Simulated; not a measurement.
# Relaxation around Nb on the P site in NbPO₅

Nb on the P site in NbPO₅, a crystal with space group P4/n: charge state −1, in a supercell of 56 atoms whose total spin moment was set to 1 μB. The atoms were relaxed with PBEsol.

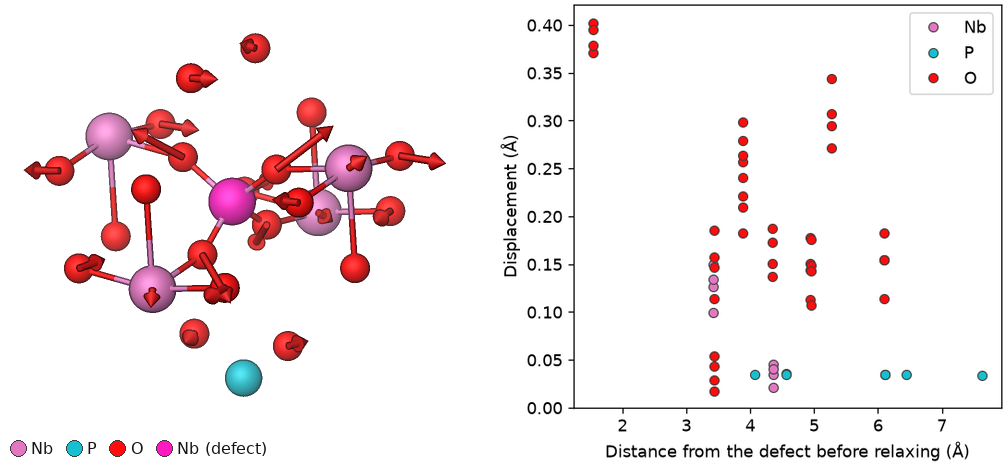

Left: the surroundings of the defect before relaxing, with arrows 4 times as long as the displacements. Right: how far each other atom moves.

The nearest neighbours of the Nb atom are four O. Their distance from it grows from 1.54 to 1.82 Å on average. The largest displacement of another atom is 0.40 Å; beyond 4.1 Å, half the shortest distance between a defect and its periodic image, no atom moves by more than 0.35 Å.

Run time: 3.6 min on 4 threads of Arm Neoverse V1, shared host (relaxation of atoms, PBEsol, spin-polarised, Nb9P7O40, 56 atoms, charge -1, k-mesh 1×1×1, cutoff 420 eV).
